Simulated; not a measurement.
# Single-point calculation of BH₄O₂F

The run: single-point calculation of BH₄O₂F. Method and program: RHF-CCSD(T), frozen core/def2-TZVPP.

The geometry comes from this level: PBE0-D4/def2-TZVP.

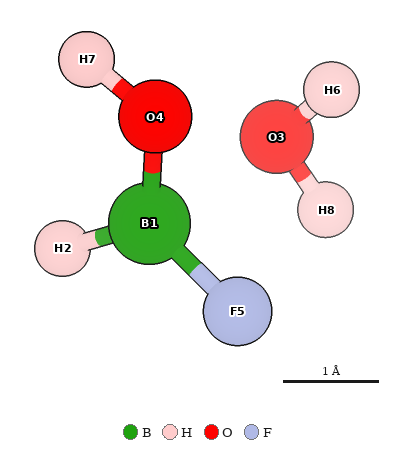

Fig. 1: The structure as given in the input (ball-and-stick view, seen at a tilt; atoms are numbered from 1 in the order of the input).

### Input
```yaml
crystal:
  periodic: [false, false, false]
  atoms:
    - {symbol: B, position_ang: [-1.460767, -0.685559, 0.589378]}
    - {symbol: H, position_ang: [-1.297866, -1.855098, 0.401745]}
    - {symbol: O, position_ang: [-0.060906, -0.074056, -1.344175]}
    - {symbol: O, position_ang: [-2.551545, -0.002797, 0.163632]}
    - {symbol: F, position_ang: [-0.640976, -0.035497, 1.414915]}
    - {symbol: H, position_ang: [-0.434819, 0.810015, -1.404549]}
    - {symbol: H, position_ang: [-3.125519, -0.540820, -0.384551]}
    - {symbol: H, position_ang: [0.800828, 0.044766, -0.935090]}
basis:
  gaussian: {orbitals: def2-TZVPP}
correlation: {method: ccsd_t}
```

Launch command:
```bash
dft run in.yaml --threads 8 --pin off --events-out ev --progress --plain --max-ram 19148MiB
```

### What the program printed
```
Functional definition: HF
  name "HF"
  cite "Fock, Z. Phys. 61, 126 (1930) doi:10.1007/BF01340294"
  parent pbe
  exchange = exact_x
  correlation = 0
1125 factors; integrals over basis functions are off by at most 8.7e-4 eV
mean field evaluation 1: about -7517.4968 eV, gradient 4.9e1 eV
mean field evaluation 2: about -7517.6165 eV, gradient 4.9e1 eV
mean field evaluation 4: about -7521.7690 eV, gradient 2.9e0 eV
mean field evaluation 8: about -7521.8088 eV, gradient 2.5e-1 eV
mean field evaluation 16: about -7517.4968 eV, gradient 4.9e1 eV
mean field -7521.80896952 eV, -276.4213811647 hartree, gradient 1.4e-6 eV, S^2 0.000000; 0 other end points of the search recorded, 0 dependent functions left out
4 core orbitals not correlated: weight in the atoms' cores, before any rotation towards them, 1.000 or more for the frozen orbitals, at most 0.000 for the correlated occupied ones
reference -7521.80896952 eV, -276.4213811647 hartree; 13, 13 occupied and 163, 163 virtual orbitals, 1125 factors
second order -23.24597966 eV of doubles, -0.00000000 eV of singles
cycle   1  -23.12543132 eV  change    1.2e-1 eV  update   9.1e-2
cycle   2  -23.58238092 eV  change   -4.6e-1 eV  update   2.5e-2
cycle   3  -23.69055686 eV  change   -1.1e-1 eV  update   1.3e-2
cycle   4  -23.67590186 eV  change    1.5e-2 eV  update   2.9e-3
cycle   5  -23.67440085 eV  change    1.5e-3 eV  update   1.3e-3
cycle   6  -23.67525978 eV  change   -8.6e-4 eV  update   4.0e-4
cycle   7  -23.67509114 eV  change    1.7e-4 eV  update   1.3e-4
cycle   8  -23.67500036 eV  change    9.1e-5 eV  update   4.1e-5
cycle   9  -23.67500092 eV  change   -5.6e-7 eV  update   1.7e-5
```

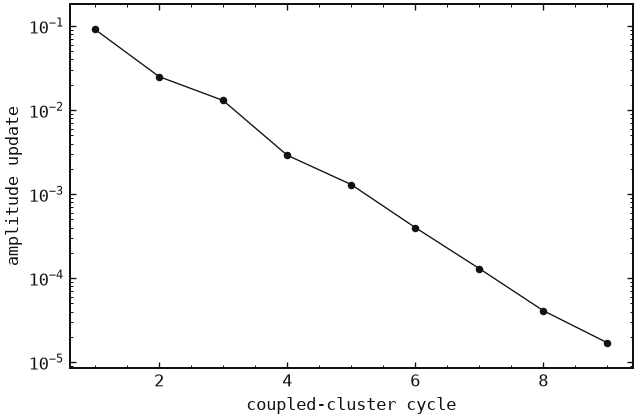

Fig. 2: Convergence of the coupled-cluster equations: amplitude update against the coupled-cluster cycle. The residual falls at every step.

```
perturbative correction -0.73461088 eV, -0.0269964517 hartree
Total energy: -7546.21858131 eV, -277.3184178526 hartree
```

### Results in brief

- outcome: converged
- total energy: −7546.2186 eV
- mean-field energy: −7521.8090 eV
- CCSD correlation: −23.6750 eV
- (T) correction: −0.7346 eV
- T1 diagnostic: 0.012
- SCF solution under orbital rotations: stable
- hardware: 8 threads of Arm Neoverse V2, 23 GiB of memory available, shared host
- wall time: 16 s (CPU time 2 min)
- peak memory: 1.9 GiB
